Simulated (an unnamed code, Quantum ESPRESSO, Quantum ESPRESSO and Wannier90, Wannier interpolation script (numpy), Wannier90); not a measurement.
## Fe: anomalous Hall and Nernst conductivities from Wannier functions

How large a transverse current does the Berry curvature of Fe drive, and how does it follow the filling?

Method: PBEsol, plane waves, spinors with spin–orbit coupling; Wannier interpolation, in Quantum ESPRESSO and Wannier90.

**What experiment says.** Anomalous Hall conductivity: 1032 S/cm (counted along the magnetisation); bulk iron, as quoted in X. Wang, D. Vanderbilt, J. R. Yates and I. Souza, arXiv:0708.0858 (2007), Table II.

Most raw output is cut from this account.

### Step 1. The structure

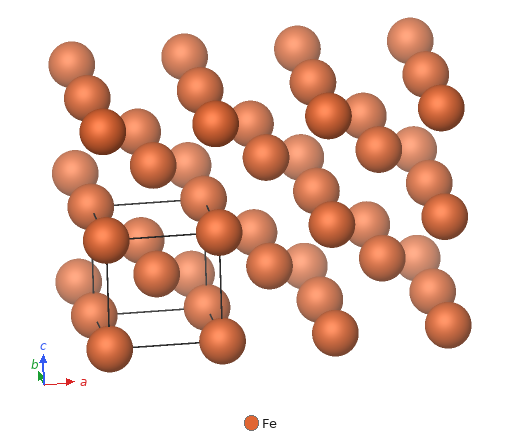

The starting structure, seen slightly off an axis (iron orange). 3×2×2 cells are drawn. This picture shows the conventional cell, with its axes. Some periodic images of atoms are drawn too.

The cell is taken from the Crystallography Open Database. 

### Step 2. The state with spin–orbit coupling

Without spin–orbit coupling the anomalous Hall conductivity of a collinear magnet vanishes, so the run uses two-component states. It also sets the energy scale for the windows of the Wannier step. With the coupling on, the direction of the moments lowers the symmetry and decides which components may be finite.

Starting order: parallel moments, majority spin along (0.00, 0.00, 1.00).

File scf.in:

```
&control
  calculation = 'scf', prefix = 'w', outdir = './tmp', pseudo_dir = './pseudo'
/
&system
  ibrav = 0, nat = 1, ntyp = 1
  ecutwfc = 77
  occupations = 'smearing', smearing = 'fd', degauss = 0.003675
  nbnd = 29
  noncolin = .true., lspinorb = .true.
  starting_magnetization(1) = 0.262, angle1(1) = 0.0000, angle2(1) = 0.0000
/
&electrons
  conv_thr = 1e-09, mixing_beta = 0.4, mixing_mode = 'plain', electron_maxstep = 100
/
CELL_PARAMETERS angstrom
 -1.42016333 1.42016333 1.42016333
 1.42016333 -1.42016333 1.42016333
 1.42016333 1.42016333 -1.42016333
ATOMIC_SPECIES
 Fe 1.0 Fe.upf
ATOMIC_POSITIONS crystal
 Fe 0.00000000 0.00000000 0.00000000
K_POINTS automatic
 10 10 10 0 0 0
```

Launch:

```sh
$ OMP_NUM_THREADS=1 mpirun -n 4 pw.x -nk 4 -in scf.in > scf.out
```

Run time: 40 s. Hardware: 4 MPI ranks of Arm Neoverse N1, shared host.

This step gave:

| Item | Value |
| --- | --- |
| Fermi energy | 18.20 eV |
| magnetization | 0, 0, 2.15 μB |
| absolute magnetization | 2.28 μB |

Spin moment in the sphere by atom:

| atom | x (μB) | y (μB) | z (μB) | size |
| --- | --- | --- | --- | --- |
| Fe1 | 0.00 | 0.00 | 2.21 | 2.21 |

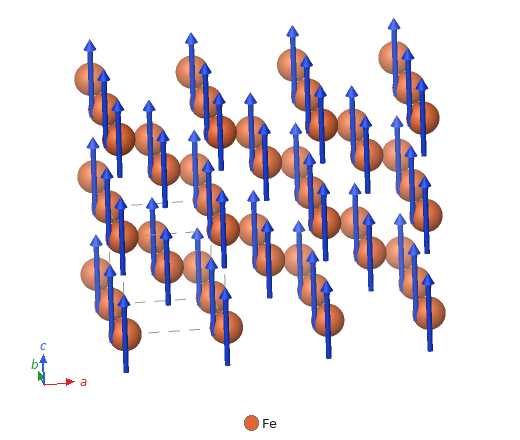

Spin moment in the sphere as arrows, the longest 2.21 μB. 3×2×2 conventional cells are drawn. Some periodic images of atoms are drawn too.

The run ends ferromagnetic, in the typed pattern.

### Step 3. Reference path

A path that lies mostly off the mesh serves as the test of the interpolation.

File bands.in:

```
&control
  calculation = 'bands', prefix = 'w', outdir = './tmp', pseudo_dir = './pseudo', verbosity = 'low'
/
&system
  ibrav = 0, nat = 1, ntyp = 1
  ecutwfc = 77
  occupations = 'smearing', smearing = 'fd', degauss = 0.003675
  nbnd = 29
  noncolin = .true., lspinorb = .true.
  starting_magnetization(1) = 0.262, angle1(1) = 0.0000, angle2(1) = 0.0000
/
&electrons
  conv_thr = 1e-09, mixing_beta = 0.4, mixing_mode = 'plain', electron_maxstep = 100, diago_full_acc = .true.
/
CELL_PARAMETERS angstrom
 -1.42016333 1.42016333 1.42016333
 1.42016333 -1.42016333 1.42016333
 1.42016333 1.42016333 -1.42016333
ATOMIC_SPECIES
 Fe 1.0 Fe.upf
ATOMIC_POSITIONS crystal
 Fe 0.00000000 0.00000000 0.00000000
K_POINTS crystal_b
6
 0.00000000 0.00000000 0.00000000 10
 0.50000000 -0.50000000 0.50000000 10
 0.00000000 -0.00000000 0.50000000 10
 0.00000000 0.00000000 0.00000000 10
 0.25000000 0.25000000 0.25000000 10
 0.50000000 -0.50000000 0.50000000 10
```

Launch:

```sh
$ OMP_NUM_THREADS=1 mpirun -n 4 pw.x -nk 4 -in bands.in > bands.out
```

Elapsed: 12 s, on 4 MPI ranks.

### Step 4. Non-self-consistent run

This interface needs every point of a uniform mesh, without symmetry, and many empty states for the outer window.

File nscf.in:

```
&control
  calculation = 'nscf', prefix = 'w', outdir = './tmp', pseudo_dir = './pseudo', verbosity = 'low'
/
&system
  ibrav = 0, nat = 1, ntyp = 1
  ecutwfc = 77
  occupations = 'smearing', smearing = 'fd', degauss = 0.003675
  nbnd = 46
  noncolin = .true., lspinorb = .true.
  starting_magnetization(1) = 0.262, angle1(1) = 0.0000, angle2(1) = 0.0000
  nosym = .true., noinv = .true.
/
&electrons
  conv_thr = 1e-09, mixing_beta = 0.4, mixing_mode = 'plain', electron_maxstep = 100, diago_full_acc = .true.
/
CELL_PARAMETERS angstrom
 -1.42016333 1.42016333 1.42016333
 1.42016333 -1.42016333 1.42016333
 1.42016333 1.42016333 -1.42016333
ATOMIC_SPECIES
 Fe 1.0 Fe.upf
ATOMIC_POSITIONS crystal
 Fe 0.00000000 0.00000000 0.00000000
K_POINTS crystal
343
 0.0000000000 0.0000000000 0.0000000000 0.00291545
 0.0000000000 0.0000000000 0.1428571429 0.00291545
 0.0000000000 0.0000000000 0.2857142857 0.00291545
 ... (the rest of the uniform mesh)
```

Launch:

```sh
$ OMP_NUM_THREADS=1 mpirun -n 4 pw.x -nk 4 -in nscf.in > nscf.out
```

It took 2 min on 4 MPI ranks.

### Step 5. Overlaps, projections and spin matrices

Overlaps between neighbouring points give spreads and the position operator; the spin matrices serve the spin current.

File pw2wan.in:

```
&inputpp
  outdir = './tmp', prefix = 'w', seedname = 'w'
  write_mmn = .true., write_amn = .true., write_spn = .true., spn_formatted = .true., write_uHu = .true.
/
```

Launch:

```sh
$ OMP_NUM_THREADS=1 mpirun -n 4 pw2wannier90.x -in pw2wan.in > pw2wannier90.out
```

Wall time 2.2 min (4 MPI ranks).

### Step 6. Wannier90

The subspace is chosen for smoothness across the zone with the frozen states kept; with no localisation steps the functions are the projections of the trial orbitals on that subspace.

File w.win:

```
num_wann = 18
num_bands = 38
exclude_bands = 1-8
dis_win_max = 69.79
dis_froz_max = 21.2
dis_num_iter = 100
dis_conv_tol = 1e-7
dis_mix_ratio = 0.8
num_iter = 0
conv_tol = 1e-6
conv_window = 4
num_print_cycles = 50
guiding_centres = true
spinors = true
spn_formatted = true
write_u_matrices = true
begin projections
f=0.000000,0.000000,0.000000:s;p;d
end projections
begin unit_cell_cart
ang
 -1.42016333 1.42016333 1.42016333
 1.42016333 -1.42016333 1.42016333
 1.42016333 1.42016333 -1.42016333
end unit_cell_cart
begin atoms_frac
Fe 0.00000000 0.00000000 0.00000000
end atoms_frac
mp_grid = 7 7 7
begin kpoints
 0.0000000000 0.0000000000 0.0000000000
 0.0000000000 0.0000000000 0.1428571429
 0.0000000000 0.0000000000 0.2857142857
 ... (the rest of the uniform mesh)
end kpoints
```

Launch:

```sh
$ OMP_NUM_THREADS=1 mpirun -n 4 wannier90.x w > wannier90.out
```

Read from the output:

```yaml
gauge_invariant_spread: 9.909 Å²
diagonal_spread: 9.72e-6 Å²
off_diagonal_spread: 8.171 Å²
total_spread: 18.08 Å²
```

### Step 7. Check of the interpolation

Before any sum the model is held against the path.

File w.win:

```
(the same file with)
geninterp = true
```

Launch:

```sh
$ OMP_NUM_THREADS=1 postw90.x w > geninterp.out
```

Wannier model against the run's bands. The electronic bands at the labelled points (eV, zero at the Fermi level; # counts the bands kept):

| point | #5 | #6 | #7 | #8 | #9 | #10 | #11 | #12 |
| --- | --- | --- | --- | --- | --- | --- | --- | --- |
| Γ | -2.29 | -1.10 | -1.09 | -0.33 | -0.31 | -0.28 | 1.70 | 1.70 |
| H | 0.08 | 0.11 | 0.15 | 2.38 | 2.42 | 2.46 | 10.71 | 10.76 |
| N | -1.04 | -0.89 | 0.37 | 0.38 | 0.53 | 1.57 | 1.97 | 2.74 |
| Γ | -2.29 | -1.10 | -1.09 | -0.33 | -0.31 | -0.28 | 1.70 | 1.70 |
| P | -1.82 | -1.82 | -0.86 | -0.86 | 2.00 | 2.00 | 9.30 | 9.31 |
| H | 0.08 | 0.11 | 0.15 | 2.38 | 2.42 | 2.46 | 10.71 | 10.76 |

The same for DFT:

| point | #5 | #6 | #7 | #8 | #9 | #10 | #11 | #12 |
| --- | --- | --- | --- | --- | --- | --- | --- | --- |
| Γ | -2.29 | -1.10 | -1.09 | -0.33 | -0.31 | -0.28 | 1.70 | 1.70 |
| H | 0.07 | 0.11 | 0.14 | 2.38 | 2.42 | 2.45 | 9.60 | 9.66 |
| N | -1.03 | -0.89 | 0.38 | 0.43 | 0.53 | 1.57 | 1.97 | 2.72 |
| Γ | -2.29 | -1.10 | -1.09 | -0.33 | -0.31 | -0.28 | 1.70 | 1.70 |
| P | -1.80 | -1.79 | -0.86 | -0.86 | 2.02 | 2.02 | 8.50 | 8.53 |
| H | 0.07 | 0.11 | 0.14 | 2.38 | 2.42 | 2.45 | 9.60 | 9.66 |

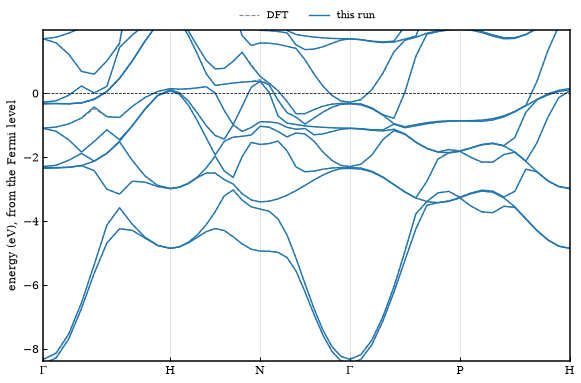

Electronic bands along the path; dashed: DFT.

Numbers from this step:

```
miss along the path near the Fermi energy, r.m.s.  : 0.0071 eV
miss along the path near the Fermi energy, largest : 0.0535 eV
```

### Step 8. Hall conductivity by postw90

postw90 sums the same curvature point by point at zero temperature, here on a coarse mesh as a check of size and sign.

File w.win:

```
(the same file with)
berry = true
berry_task = ahc
berry_kmesh = 35 35 35
berry_curv_adpt_kmesh = 5
berry_curv_adpt_kmesh_thresh = 200
fermi_energy_min = 17.1986
fermi_energy_max = 19.1986
fermi_energy_step = 0.1
```

Launch:

```sh
$ OMP_NUM_THREADS=1 mpirun -n 4 postw90.x w > ahc.out
```

T = 0 K, mesh [35, 35, 35]. Table of anomalous Hall conductivity by shift of the Fermi energy, zero at the Fermi energy typed for the model:

| shift of the Fermi energy (eV) | yz = zx (S/cm) | xy (S/cm) |
| --- | --- | --- |
| -1.000 | -1.8 | -856 |
| -0.900 | -49.2 | -657 |
| -0.800 | 0 | 368 |
| -0.700 | 0 | 254 |
| -0.600 | 1.3 | -18.7 |
| -0.500 | 0 | -227 |
| -0.400 | 0.7 | -415 |
| -0.300 | 0.2 | -592 |
| -0.200 | 0 | -498 |
| -0.100 | 0.5 | -482 |
| 0.000 | 0.5 | -680 |
| 0.100 | 0.1 | -457 |
| 0.200 | 0 | -453 |
| 0.300 | 0.7 | -712 |
| 0.400 | 0 | -412 |
| 0.500 | 0 | -450 |
| 0.600 | 0 | -500 |
| 0.700 | 0 | -332 |
| 0.800 | 0 | -408 |
| 0.900 | 0 | -338 |
| 1.000 | 0 | -232 |

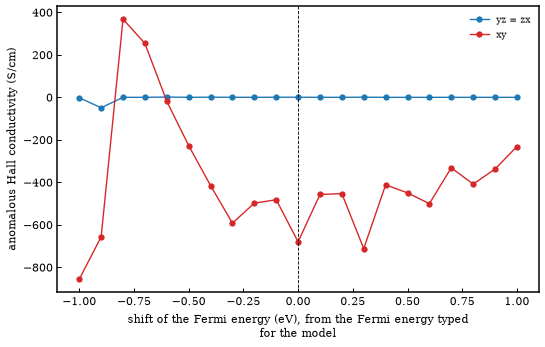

Anomalous Hall conductivity, plotted against shift of the Fermi energy.

The scan is centred on the Fermi energy typed for the model. At zero temperature and on this coarse mesh it is a rough check: at zero shift it gives (0, 0, -680) S/cm, and the dense sum at 300 K, made further on, gives (0, 0, -710).

### Step 9. Orbital magnetisation by postw90

The orbital magnetisation comes from the same model with one more set of matrix elements.

File w.win:

```
(the same file with)
berry = true
berry_task = morb
berry_kmesh = 42 42 42
fermi_energy = 18.1986
```

Launch:

```sh
$ OMP_NUM_THREADS=1 mpirun -n 4 postw90.x w > morb.out
```

M_orb = (0.0000, 0.0000, -0.0650) μB a cell, in postw90's sign (it counts the electron's negative charge, so orbital angular momentum parallel to the spin gives a negative number along the spin axis). The atom-centred orbital moment of the model is 0.056 μB; the modern theory also counts itinerant currents.

### Step 10. Berry-phase sums

Now the model is summed over the zone. Several meshes show the convergence; the finer ones use the symmetry of the state to skip equivalent points.

A script takes Wannier90's subspace and gauge as they are, with no iterations of its own, and reads the exact spin matrices. Pairs of states closer than 0.02 eV are damped in the spin and orbital sums (the key broadening serves the optics alone). Meshes are rounded to multiples of the Wannier mesh, and the results are averaged over the point group, which imposes its zeros and equalities. The key l_leaves_out drops the listed p shells from the orbital operator. Vectors are given as (σ_yz, σ_zx, σ_xy). The axis is that of the majority spin, which the programs print as a positive magnetization (up less down electrons); the magnetic moment of electrons points against their spin, so papers that count along it give the other sign.

File berry.in:

```
seed = w
model = wannier90
reduce_mesh = true
fermi_energy = 18.19856
temperature = 300
threads = 4
electrons = 8
moments = 0.000 0.000 2.207
meshes = 49 49 49  105 105 105  154 154 154
outer_window = 9.52 69.79
frozen_window = 9.52 21.2
l_leaves_out = 2  # p shells of the metals
broadening = 0.05
plane = -0.5 -0.5 -0.0  1 0 0  0 1 0
plane_points = 61
node_window = 0.2
node_mesh = 14
```

Launch:

```sh
$ python berry.py berry.in
```

The job ended after 2.9 min (4 threads; peak memory 0.49 GiB).

The model follows the run's bands within 1.5 eV of the Fermi energy to 7.1 meV r.m.s. and 54 meV at worst, inside the 50 and 400 meV that were set as limits.

On the meshes from coarse to fine the Hall conductivity along the spin axis at 300 K reads -733, -718 and -710 S/cm. The last step changes it by about 1 %, so at the Fermi energy the sum has settled for this model.

On the meshes from coarse to fine the spin Hall component z:xy at 300 K reads 129, 129 and 125 (hbar/e) S/cm. The last step changes it by about 4 %.

T = 300 K, mesh [154, 154, 154]. Table of anomalous Hall conductivity, xy by shift of the Fermi energy, zero at the neutral filling:

| shift of the Fermi energy (eV) | anomalous Hall conductivity, xy (S/cm) |
| --- | --- |
| -1.4 | -224 |
| -1.2 | -792 |
| -1.0 | -950 |
| -0.8 | 295 |
| -0.6 | 11.2 |
| -0.4 | -505 |
| -0.2 | -639 |
| 0.0 | -710 |
| 0.2 | -610 |
| 0.4 | -538 |
| 0.6 | -412 |
| 0.8 | -383 |
| 1.0 | -396 |
| 1.2 | -420 |
| 1.4 | -471 |

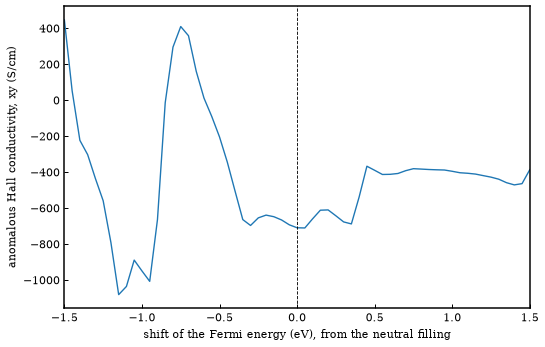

Anomalous Hall conductivity, xy, plotted against shift of the Fermi energy.

T = 300 K, mesh [154, 154, 154]. Spin Hall conductivity, z:xy against shift of the Fermi energy, zero at the neutral filling:

| shift of the Fermi energy (eV) | spin Hall conductivity, z:xy ((hbar/e) S/cm) |
| --- | --- |
| -1.4 | -221 |
| -1.2 | -199 |
| -1.0 | 68.7 |
| -0.8 | 129 |
| -0.6 | 47.7 |
| -0.4 | -29.9 |
| -0.2 | 34.3 |
| 0.0 | 125 |
| 0.2 | 69.2 |
| 0.4 | 6 |
| 0.6 | -56.5 |
| 0.8 | -43.1 |
| 1.0 | -22.3 |
| 1.2 | 2.90 |
| 1.4 | 52.3 |

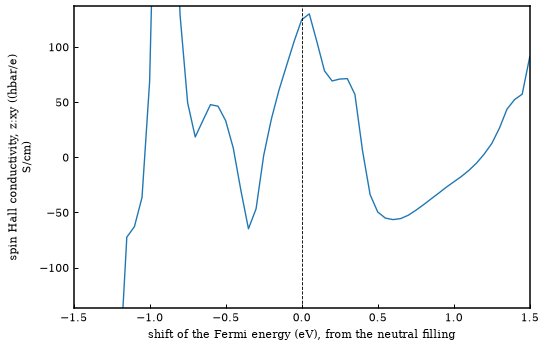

Spin Hall conductivity, z:xy against shift of the Fermi energy.

The orbital current is built from atom-centred L of d and f shells and p of p-block atoms; its size, and at times its sign, hang on that choice and on the model.

T = 300 K, mesh [154, 154, 154]. Table of orbital Hall conductivity, z:xy by shift of the Fermi energy, zero at the neutral filling:

| shift of the Fermi energy (eV) | orbital Hall conductivity, z:xy ((hbar/e) S/cm) |
| --- | --- |
| -1.4 | 3301 |
| -1.2 | 3278 |
| -1.0 | 3372 |
| -0.8 | 2255 |
| -0.6 | 2231 |
| -0.4 | 2245 |
| -0.2 | 2234 |
| 0.0 | 2102 |
| 0.2 | 1950 |
| 0.4 | 1703 |
| 0.6 | 1734 |
| 0.8 | 1713 |
| 1.0 | 1683 |
| 1.2 | 1656 |
| 1.4 | 1674 |

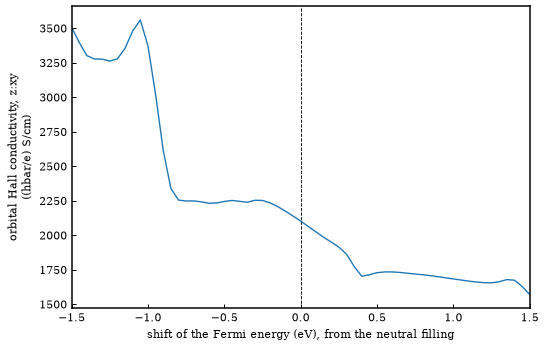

Orbital Hall conductivity, z:xy against shift of the Fermi energy.

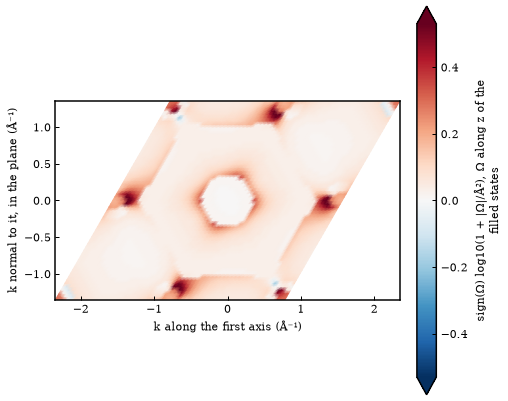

Sign(Ω) log10(1 + |Ω|/Å²), Ω along z of the filled states over k along [1.0, 0.0, 0.0] and k along [0.0, 1.0, 0.0].

[end of part 1 of 2]

[Logs and program files are shortened in this print: banners, set-up blocks, solver, clock and traceback lines can be left out without a mark of their own.]

[Logs are printed without paths, hosts, clocks, repeated set-up lines and the standing remarks that a program may print on its own settings, such as how far it seeks lower states.]

[Hosts, paths, dates, database ids (printed as entryN), source tags and the programs' standing remarks are cut or masked in the printed files.]

[Where a cell is said to come from a database of computed structures, the database is the Materials Project.]

[Lattice constants of own cells that a recipe calls measured were typed without a cited source.]

[This study's Quantum ESPRESSO runs used version 7.5.]
